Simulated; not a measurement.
Geometry relaxation of Ru₁₂C (part 1 of 3)

- system: Ru₁₂C (slab, 13 atoms in the cell)
- method: DFT PBE, scalar-relativistic, plane waves, PAW, no spin polarisation

The structure derives from an entry of the Crystallography Open Database. The input holds or restrains some coordinates. Forces given for the steps count only the free coordinates.

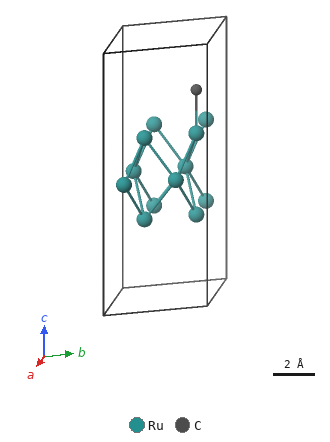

*The starting structure (ball-and-stick view of the cell of the calculation, with the vacuum cut short, seen slightly off an axis). An atom can appear more than once, as a periodic image.*

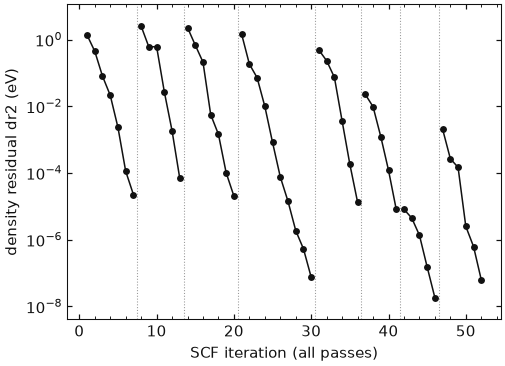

*Convergence of the self-consistent field: density residual dr2 against the SCF iteration. The dotted lines part the SCF passes of the relaxation: geometry steps, rejected trials and re-solves on a re-selected basis.*

The 8 passes take 5 to 10 iterations each, 52 in all.

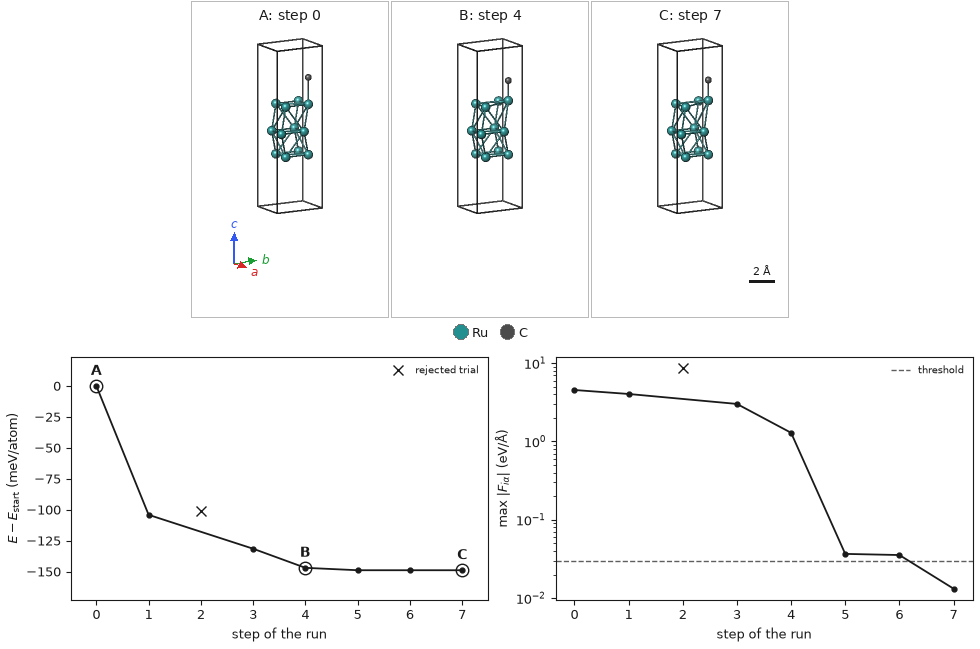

*Frames of the restrained relaxation (ball-and-stick view of the cell of the calculation, with the vacuum cut short, seen slightly off an axis) above the curves, on which the letters mark them (the first geometry is step 0 here and step 1 in the log).*

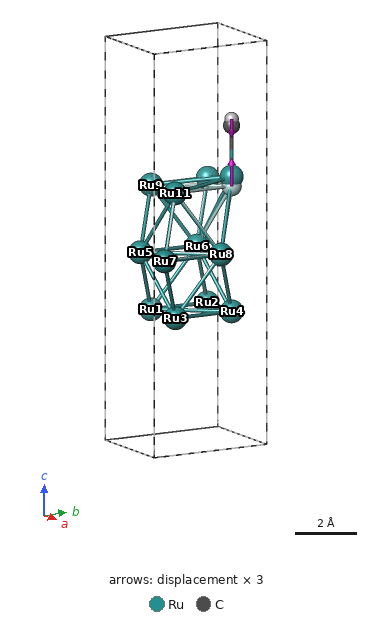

*Start (faint) and end (solid) with the displacements as pink arrows, magnified 3 times (ball-and-stick view of the cell of the calculation, with the vacuum cut short, seen slightly off an axis).*

The largest move is that of Ru12, 0.32 Å. Largest moves by element: Ru 0.32 Å, C 0.21 Å. The cell stays as it was. Distances before and after: Ru12–C13 2.220 → 1.690 Å, Ru6–Ru12 2.600 → 2.869 Å, Ru10–Ru11 2.720 → 2.750 Å, Ru4–Ru6 2.600 → 2.580 Å. The energy falls by 149 meV per atom in 7 geometry steps. The largest force component goes from 4.5 to 0.013 eV/Å. The line search rejected the trial step at point 2 (counted from 0) and went back. (Atoms are counted from 1 in the order of the input.)

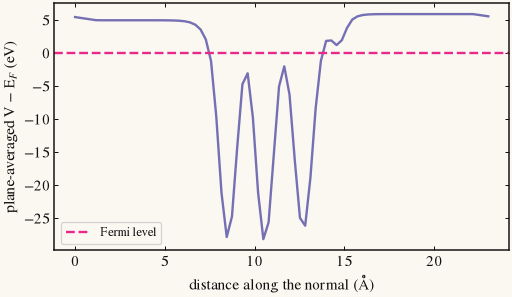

*Plane average of the electrostatic potential energy of an electron across the cell, from the Fermi level.*

The vacuum level lies 5.84 eV above the Fermi level on the upper side and 4.91 eV on the lower.

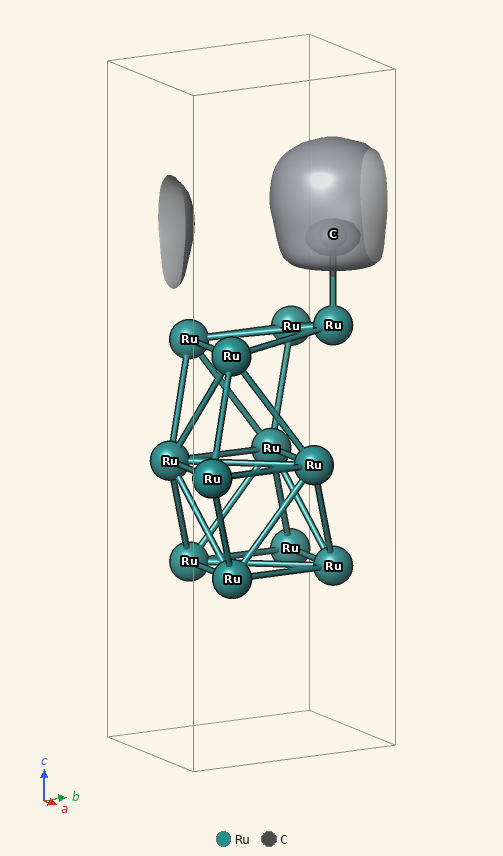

*Isosurface of the ELF at 0.65 (grey), seen slightly off an axis. Core shells and regions of very low density are left out. Sticks mark near contacts.*

Profiles from the grid: Ru–C (1.69 Å): the ELF is about 0.50 at the midpoint. Ru–Ru (2.58 Å): the ELF is about 0.35 at the midpoint (no localised pair between them). The fields are those of the smooth PAW valence density.

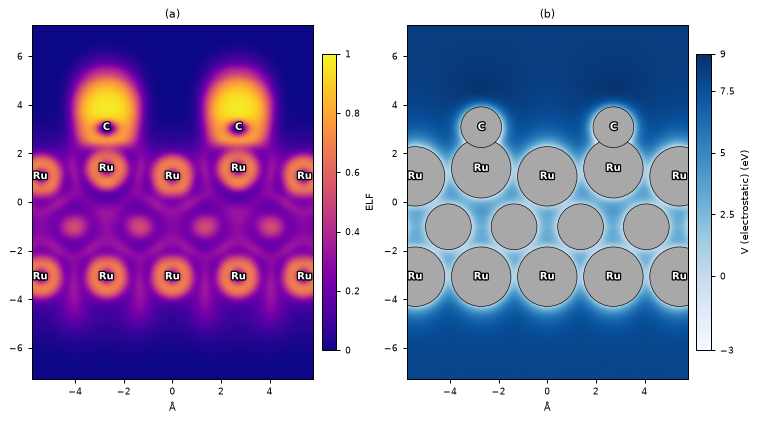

*(a) ELF; (b) electrostatic potential (local pseudopotential plus Hartree) felt by an electron on the (100) plane of the calculation cell, a cut from vacuum to vacuum. Grey discs, where drawn, cover atomic cores.*

The section cuts through Ru and C sites. Ru–C (1.69 Å): the ELF is about 0.50 at the midpoint. Ru–Ru (2.72 Å): the ELF is about 0.30 at the midpoint (no shared electron pair). The strong features right at Ru lie inside the PAW spheres (semicore, d or f shells) and say nothing about bonding.

The input that produced these results follows, with the program's output.

## Input file
```yaml
crystal:
  lattice:
    - [5.4400501822, 0.0, 0.0]
    - [-2.7200250911, 4.7112216557, 0.0]
    - [0.0, 0.0, 23.2967694962]
  atoms:
    - { symbol: Ru, position: [0.1666666667, 0.3333333333, 0.3648574538] }
    - { symbol: Ru, position: [0.1666666667, 0.8333333333, 0.3648574538] }
    - { symbol: Ru, position: [0.6666666667, 0.3333333333, 0.3648574538] }
    - { symbol: Ru, position: [0.6666666667, 0.8333333333, 0.3648574538] }
    - { symbol: Ru, position: [0.3333333333, 0.1666666667, 0.4538145952] }
    - { symbol: Ru, position: [0.3333333333, 0.6666666667, 0.4538145952] }
    - { symbol: Ru, position: [0.8333333333, 0.1666666667, 0.4538145952] }
    - { symbol: Ru, position: [0.8333333333, 0.6666666667, 0.4538145952] }
    - { symbol: Ru, position: [0.1666666667, 0.3333333333, 0.5427689711] }
    - { symbol: Ru, position: [0.1666666667, 0.8333333333, 0.5427689711] }
    - { symbol: Ru, position: [0.6666666667, 0.3333333333, 0.5427689711] }
    - { symbol: Ru, position: [0.6666666667, 0.8333333333, 0.5427689711] }
    - { symbol: C, position: [0.6666666667, 0.8333333333, 0.6380611532] }
basis:
  ecutwfc: 420
kpoints:
  mp_grid: { grid: [6, 6, 1] }
hamiltonian:
  xc: pbe
scf:
  occupations: { method: gaussian, width: 0.1 }
output:
  forces: true
  eigenvalues: true
  write_density: true
  write_potential: true
  elf: true
  volumetric_format: npy
relax:
  adjacent_minimum: "off"
  f_tol: 0.03
  max_steps: 70
  constraints: [{ sites: [0, 1, 2, 3] }]
efield:
  axis: 3
  dipole_correction: true
```

Command:
```bash
dft run input.yaml --threads 2 --pin off --max-ram 5120MiB --backend cpu --events-out ev --progress --plain --runs-dir out
```

## The program's output
```
Engine: dft, x86_64-unknown-linux-gnu
Pseudopotentials: kind: paw
Pseudopotential: Ru, paw, valence charge 16, recommended cutoff 420 eV (normal), Ru.paw
Pseudopotential: C, paw, valence charge 4, recommended cutoff 420 eV (normal), C.paw
Functional definition: PBE
  parameter kappa = 0.804
  parameter beta = 0.06672455060314922
  exchange = pbe_x(kappa = kappa, mu = beta*pi^2/3)
  correlation = pbe_c(beta = beta)
Crystal: 13 atoms, lattice volume = 597.079 Å³
Basis set: ecut = 420 eV, 11567 PW (Γ), exchange–correlation on 80×80×320 points (8 copies of the dense FFT grid, shifted against one another)
Bands: 118, of which v1, the nominal top of the filled ones, is band 98 counted from 1 (97 counted from 0)
Symmetry: 6 space group operations
Space group: P3m1 (ITA 156), of the structure as read, at distance tolerance 8.4e-5 Å
k-points: 7 of 36 (time reversal used)
Non-local potential: Ru, projectors of the file, l = 0: 3, l = 1: 2, l = 2: 2, l = 3: 1
Non-local potential: C, projectors of the file, l = 0: 2, l = 1: 2, l = 2: 1
PAW form: soft (Blöchl's): semilocal exchange-correlation on the pseudo side does not see the compensation charge
PAW one-centre angular grid: Ru, 590 points (default); XC on 64 Gauss nodes
PAW one-centre angular grid: C, 110 points (default); XC on 64 Gauss nodes
Initial density: superposition of atomic densities (neutral atoms: chi_scale 0, normalization atom), corrected by the library's trained network
Initial wavefunctions: pseudopotential atomic-orbital guess
Functional: x = pbe(κ = 0.804, μ = 0.2195149727645171), c = pbe(β = 0.06672455060314922)
SCF iter   1: F=—  HF=-70782.644263 eV  |F-HF|=—  |Δ(HF+E_count)|=         —  Δρ=8.86e-3  dr2=1.37e0  ethr=1.77e-3  p=-0.160 e·Å  D=-4.85e-2 V/Å  ΔV_dip=1.13 eV  dr2_dipole=1.10e-1  V_vac-E_F(+/−)=5.71/4.58 eV  ⟨swp⟩=8.9  Hψ=3682  notcnv=0
efield: sawtooth ramp at fractional position 0.9515 (placed from the atoms, in the widest stretch of the axis that holds none; the zero of the levels goes with the place), width 0.1000; the density the first Hamiltonian is built on has a dipole p = -0.160 e·Å; the dipole correction subtracts the counter field D = -4.85e-2 V/Å, which shifts the + side's vacuum level by +1.13 eV against the − side's; the planar-averaged density in the ramp window peaks in size at 1.7e-5 e/Å³
preconditioner: auto → LDOS  [metal: Δε(μ)=0.060 eV  Ē_g=4.231 eV  σ=0.100 eV  W_gap=0.31  n_scr=94 (ndim 8)  ℏωp=15.2 eV  f_vac=0.634  D(μ)=14.20/eV (n_scr^D=80)  β→1.0]
SCF iter   2: F=—  HF=-70782.617051 eV  |F-HF|=—  |Δ(HF+E_count)|=   2.72e-2  Δρ=6.16e-3  dr2=4.46e-1  ethr=7.01e-4  p=-0.147 e·Å  D=-4.44e-2 V/Å  ΔV_dip=1.04 eV  dr2_dipole=2.14e-3  V_vac-E_F(+/−)=5.89/4.86 eV  ⟨swp⟩=2.3  Hψ=1110  notcnv=0  defer=63
SCF iter   3: F=—  HF=-70782.585945 eV  |F-HF|=—  |Δ(HF+E_count)|=   3.11e-2  Δρ=2.19e-3  dr2=7.99e-2  ethr=2.28e-4  p=-0.146 e·Å  D=-4.44e-2 V/Å  ΔV_dip=1.03 eV  dr2_dipole=5.26e-3  V_vac-E_F(+/−)=5.93/4.89 eV  ⟨swp⟩=2.0  Hψ=1106  notcnv=0  defer=63
SCF iter   4: F=—  HF=-70782.583260 eV  |F-HF|=—  |Δ(HF+E_count)|=   2.68e-3  Δρ=1.04e-3  dr2=2.14e-2  ethr=4.08e-5  p=-0.142 e·Å  D=-4.31e-2 V/Å  ΔV_dip=1.00 eV  dr2_dipole=2.12e-3  V_vac-E_F(+/−)=5.95/4.95 eV  ⟨swp⟩=2.1  Hψ=1055  notcnv=0  defer=63
SCF iter   5: F=—  HF=-70782.582643 eV  |F-HF|=—  |Δ(HF+E_count)|=   6.17e-4  Δρ=3.30e-4  dr2=2.32e-3  ethr=1.09e-5  p=-0.140 e·Å  D=-4.25e-2 V/Å  ΔV_dip=0.99 eV  dr2_dipole=3.96e-4  V_vac-E_F(+/−)=5.98/4.99 eV  ⟨swp⟩=1.7  Hψ=1010  notcnv=0  defer=21
SCF iter   6: F=—  HF=-70782.582651 eV  |F-HF|=—  |Δ(HF+E_count)|=   8.73e-6  Δρ=1.16e-4  dr2=1.13e-4  ethr=1.18e-6  p=-0.139 e·Å  D=-4.20e-2 V/Å  ΔV_dip=0.98 eV  dr2_dipole=1.84e-5  V_vac-E_F(+/−)=5.99/5.01 eV  ⟨swp⟩=2.1  Hψ=944  notcnv=0  defer=21
SCF iter   7: F=-70782.582662 eV  HF=-70782.582681 eV  |F-HF|=1.93e-5  |Δ(HF+E_count)|=   2.97e-5  Δρ=3.44e-5  dr2=2.25e-5  ethr=1.15e-8  p=-0.138 e·Å  D=-4.18e-2 V/Å  ΔV_dip=0.97 eV  dr2_dipole=4.92e-6  V_vac-E_F(+/−)=5.99/5.02 eV  ⟨swp⟩=20.9  Hψ=9057  notcnv=0
SCF 1 converged in 7 iterations: F = -70782.582662 eV  dr2 = 2.25e-5
  greatest PAW one-centre occupation: 0.998 electrons in one spin orbital (limit 2), on the Ru atom at site 3 (counted from 0), in its partial waves of l = 0
relax step   1: F+E_penalty+E_count = -70782.58266176 eV  Δ(F+E_penalty+E_count) = +0.000e0 eV  max|allowed force component| = 4.547e0 eV/Å  Δτ_max = 0.0000 Å  (7 SCF iters, dr2 threshold 2.25e-5 eV, accepted)
Initial density: handed on by an earlier stage of this run
Initial wavefunctions: those handed on with the density
iter 1 solved again at ethr=1.27e-3 eV; its pass at ethr=3.10e-3 eV (dr2=2.49e0 eV) is discarded
```

The PBE relaxation behind this (13 atoms in its input) took 6.6 min of wall time on 2 threads of AMD EPYC (Zen 3), with a peak memory of 1.3 GiB. The host was shared with other jobs. The program was a development build.
